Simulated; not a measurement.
LaIrSi₃: single-point calculation

The run: single-point calculation of LaIrSi₃ (5 atoms in the cell). Method and program: DFT PBE, scalar-relativistic, plane waves, PAW, no spin polarisation.

The structure derives from an entry of the Crystallography Open Database. Figures and captions count atoms from 1; the log counts them from 0 in places.

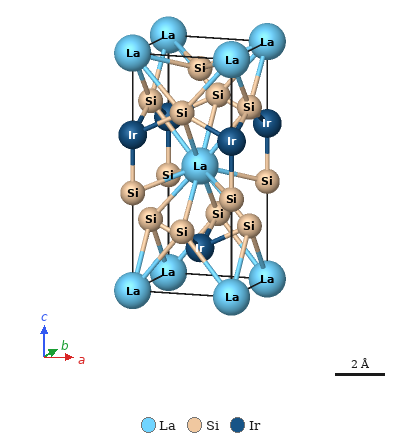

**Figure 1.** The input geometry (ball-and-stick view of the cell 2 times as large as that of the calculation, set on its symmetry axes, seen slightly off an axis). An atom can appear more than once, as a periodic image.

**Summary**

```csv
quantity,value
outcome,converged
space group (tolerance 0.01 Å),I4mm (107)
electrons treated,40
free energy,−20097.0816 eV
Fermi energy,13.445 eV
gap on the k-point mesh,none (metallic)
pressure,0.87 GPa
largest force (length of the vector),0.337 eV/Å
hardware,"8 threads of Arm Neoverse V1, 24 GiB of memory available, shared host"
wall time,1.4 s (CPU time 9.1 s)
peak memory,0.46 GiB
```

**Remarks**

Spin–orbit coupling is left out, which matters for Ir.

**Input**
```yaml
crystal:
  lattice:
    - [-2.14610628, 2.14610628, 4.93132883]
    - [2.14610628, -2.14610628, 4.93132883]
    - [2.14610628, 2.14610628, -4.93132883]
  atoms:
    - { symbol: La, position: [0.0, 0.0, 0.0] }
    - { symbol: Si, position: [0.7615, 0.2615, 0.5] }
    - { symbol: Si, position: [0.2615, 0.7615, 0.5] }
    - { symbol: Si, position: [0.4112, 0.4112, 0.0] }
    - { symbol: Ir, position: [0.6553, 0.6553, 0.0] }
basis:
  ecutwfc: 420
kpoints:
  mp_grid: { grid: [6, 6, 6] }
hamiltonian:
  xc: pbe
scf:
  occupations: { method: gaussian, width: 0.1 }
output:
  forces: true
  stress: true
  eigenvalues: true
```

Launched with:
```bash
dft run input.yaml --threads 8 --pin off --max-ram 14336MiB --backend cpu --events-out ev --progress --plain --runs-dir out
```

**The program's output**
```
Engine: dft, aarch64-unknown-linux-gnu
Pseudopotentials: kind: paw
Pseudopotential: La, paw, valence charge 11, recommended cutoff 420 eV (normal), La.paw
Pseudopotential: Si, paw, valence charge 4, recommended cutoff 420 eV (normal), Si.paw
Pseudopotential: Ir, paw, valence charge 17, recommended cutoff 420 eV (normal), Ir.paw
Functional definition: PBE
  parameter kappa = 0.804
  parameter beta = 0.06672455060314922
  exchange = pbe_x(kappa = kappa, mu = beta*pi^2/3)
  correlation = pbe_c(beta = beta)
Crystal: 5 atoms, lattice volume = 90.850 Å³
Basis set: ecut = 420 eV, 1753 PW (Γ), exchange–correlation on 80×80×80 points (8 copies of the dense FFT grid, shifted against one another)
Bands: 25, of which v1, the nominal top of the filled ones, is band 20 counted from 1 (19 counted from 0)
Symmetry: 8 space group operations
Space group: I4mm (ITA 107), of the structure as read, at distance tolerance 4.5e-5 Å
k-points: 30 of 216 (time reversal used)
Non-local potential: La, projectors of the file, l = 0: 3, l = 1: 2, l = 2: 2, l = 3: 3
Non-local potential: Si, projectors of the file, l = 0: 2, l = 1: 2, l = 2: 2
Non-local potential: Ir, projectors of the file, l = 0: 3, l = 1: 2, l = 2: 2, l = 3: 1
PAW form: soft (Blöchl's): semilocal exchange-correlation on the pseudo side does not see the compensation charge
PAW one-centre angular grid: La, 590 points (default); XC on 64 Gauss nodes
PAW one-centre angular grid: Si, 110 points (default); XC on 64 Gauss nodes
PAW one-centre angular grid: Ir, 590 points (default); XC on 64 Gauss nodes
Initial density: superposition of atomic densities (neutral atoms: chi_scale 0, normalization atom), corrected by the library's trained network
Initial wavefunctions: pseudopotential atomic-orbital guess
Functional: x = pbe(κ = 0.804, μ = 0.2195149727645171), c = pbe(β = 0.06672455060314922)
SCF iter   1: F=—  HF=-20097.081575 eV  |F-HF|=—  |Δ(HF+E_count)|=         —  Δρ=3.73e-3  dr2=1.30e-2  ethr=1.77e-3  ⟨swp⟩=5.5  Hψ=3433  notcnv=0
preconditioner: auto → Kerker (q_TF=auto, 2.380 Å⁻¹)  [metal: Δε(μ)=0.037 eV  Ē_g=8.523 eV  σ=0.100 eV  W_gap=0.20  n_scr=14 (ndim 8)  ℏωp=21.3 eV  f_vac=0.000  D(μ)=2.16/eV (n_scr^D=14)]
SCF iter   2: F=—  HF=-20097.081759 eV  |F-HF|=—  |Δ(HF+E_count)|=   1.84e-4  Δρ=2.13e-3  dr2=4.20e-3  ethr=3.25e-5  ⟨swp⟩=2.5  Hψ=1406  notcnv=0
SCF iter   3: F=—  HF=-20097.081872 eV  |F-HF|=—  |Δ(HF+E_count)|=   1.14e-4  Δρ=1.02e-3  dr2=1.70e-3  ethr=1.05e-5  ⟨swp⟩=2.0  Hψ=1054  notcnv=0  defer=2
SCF iter   4: F=—  HF=-20097.081626 eV  |F-HF|=—  |Δ(HF+E_count)|=   2.46e-4  Δρ=1.96e-4  dr2=4.91e-5  ethr=4.25e-6  ⟨swp⟩=2.0  Hψ=1006  notcnv=0  defer=2
SCF iter   5: F=—  HF=-20097.081641 eV  |F-HF|=—  |Δ(HF+E_count)|=   1.46e-5  Δρ=6.64e-5  dr2=4.67e-6  ethr=1.23e-7  ⟨swp⟩=2.1  Hψ=1146  notcnv=0  defer=2
SCF iter   6: F=—  HF=-20097.081641 eV  |F-HF|=—  |Δ(HF+E_count)|=   3.32e-8  Δρ=1.95e-5  dr2=5.44e-7  ethr=1.17e-8  ⟨swp⟩=2.4  Hψ=1240  notcnv=0  defer=2
SCF iter   7: F=-20097.081641 eV  HF=-20097.081641 eV  |F-HF|=7.35e-9  |Δ(HF+E_count)|=   5.42e-8  Δρ=3.37e-6  dr2=1.52e-8  ethr=2.50e-10  ⟨swp⟩=8.5  Hψ=3509  notcnv=0
SCF 1 converged in 7 iterations: F = -20097.081641 eV  dr2 = 1.52e-8
  greatest PAW one-centre occupation: 1.000 electrons in one spin orbital (limit 2), on the Ir atom at site 4 (counted from 0), in its partial waves of l = 0
```

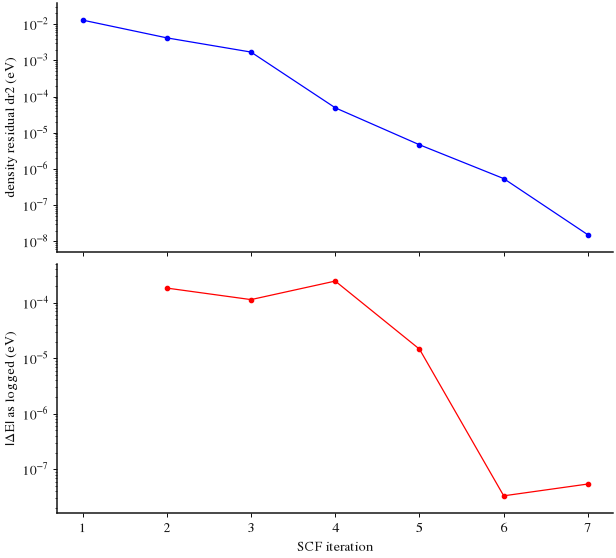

**Figure 2.** Convergence of the self-consistent field: density residual dr2 and size of the energy change against the SCF iteration. The residual falls at every step.

```
SCF converged after 7 iterations
Free energy (F): -20097.081641 eV
Harris-Foulkes:  -20097.081641 eV  (|F-HF|=7.35e-9)
Internal energy: -20097.070556 eV  (E = F + TS)
E sigma→0 (E₀):  -20097.076098 eV
Entropy (-TS):   -0.011085 eV (-2.217 meV/atom)
Fermi energy:    13.444734 eV
--- Per-component energies (eV) ---
  E_band       = -212.228683
  E_kinetic    = 941.749997
  E_local      = -2510.815845  (includes V_loc(G=0)·N_el)
  E_nonlocal   = 244.269495
  E_hartree    = 1004.647584
  E_xc         = -576.998471
  E_vxc        = -593.504648  (∫ρ·V_xc dr)
  E_paw        = -16178.165978  (= ΣΔE_a)
  E_vpaw       = -303.218022  (= ΣTr[D̂ρ^β])
  E_aug_tail   = 0.000098  (compensation charges beyond the density's cutoff)
  E_ewald      = -3021.757435
  E_smearing   = -0.011085  (= −TS)
  E_closure    = -0.000000  (closes the sum)
  Σ components = -20097.081641   (vs F -20097.081641, Δ=0.00e0)
--- Forces (eV/Å), atoms counted from 1 ---
  atom   1  La     0.00000000    -0.00000000    -0.11153050
  atom   2  Si     0.00000000     0.00000000     0.13956553
  atom   3  Si    -0.00000000    -0.00000000     0.13956553
  atom   4  Si    -0.00000000     0.00000000     0.16959579
  atom   5  Ir     0.00000000     0.00000000    -0.33722743
  max |Σ_I F_I| component: 3.11e-5 eV/Å
--- Stress (GPa, compression-positive) ---
        0.971728      -0.000000      -0.000000
       -0.000000       0.971728       0.000000
       -0.000000      -0.000000       0.662308
  P = ⅓ Tr σ = 0.8686 GPa (8.686 kbar)
--- Band table (eV; the first three rows and the last of 30) ---
  k-point 0: bands = ["-78.7720", "-35.7180", "-35.7180", "-35.6750", "-18.9524", "-2.9285", "-2.6753", "-2.6753", "1.5836", "6.6278", "6.6761", "8.1999", "8.1999", "9.2445", "10.1061", "10.2586", "10.7044", "11.7479", "11.7479", "13.4862", "13.4862", "14.5643", "15.2424", "15.5348", "15.6183"]
  k-point 1: bands = ["-78.7720", "-35.7186", "-35.7186", "-35.6749", "-18.9440", "-2.9103", "-2.7901", "-2.7468", "2.1139", "5.9546", "6.5560", "7.8391", "8.5073", "9.6316", "9.9705", "10.5185", "10.8547", "11.6074", "11.9982", "12.3855", "13.1873", "14.8541", "15.4955", "15.5526", "15.6039"]
  k-point 2: bands = ["-78.7719", "-35.7196", "-35.7195", "-35.6746", "-18.9279", "-2.9507", "-2.8851", "-2.8607", "3.3200", "5.1417", "6.0776", "7.5664", "8.8738", "9.2069", "9.5834", "10.3125", "11.1462", "11.4246", "11.4390", "11.7818", "14.9673", "15.2675", "15.4430", "15.5700", "15.7256"]
  k-point 29: bands = ["-78.7720", "-35.7180", "-35.7180", "-35.6751", "-18.9499", "-3.1220", "-2.6811", "-2.6811", "2.6176", "5.1202", "6.3563", "8.6078", "8.6078", "8.7197", "10.3359", "10.9236", "10.9236", "11.1750", "12.9898", "14.0513", "14.0513", "14.8408", "14.8785", "15.3686", "15.7176"]
```

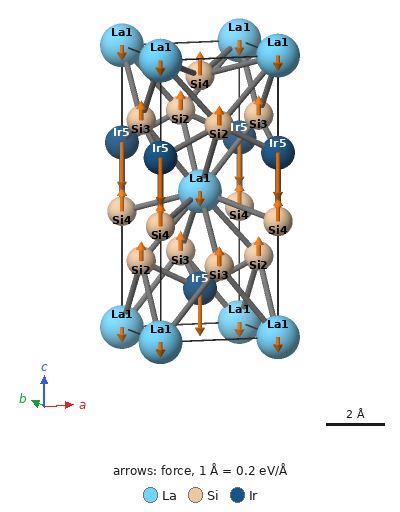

**Figure 3.** Forces on the atoms as orange arrows (ball-and-stick view of the cell 2 times as large as that of the calculation, set on its symmetry axes, seen slightly off an axis; atoms are numbered from 1 in the order of the input). The largest act on Ir5 (0.34 eV/Å); Si4 (0.17 eV/Å); Si2, Si3 (0.14 eV/Å); La1 (0.11 eV/Å). The geometry is not a stationary point of this energy.

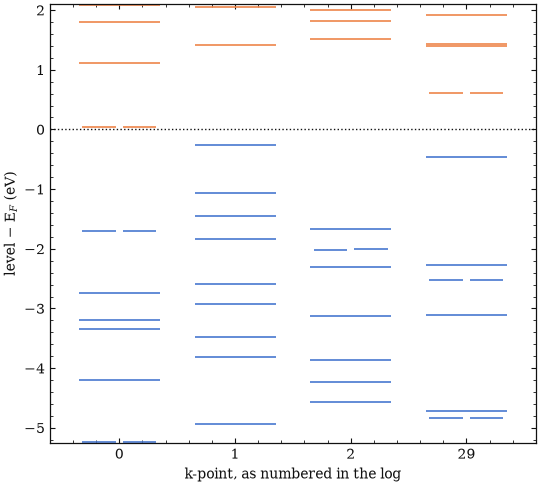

**Figure 4.** Kohn–Sham levels near the Fermi level (dotted) at the few k-points that the log prints; levels within 0.02 eV of each other stand side by side. The system is metallic on the full mesh.
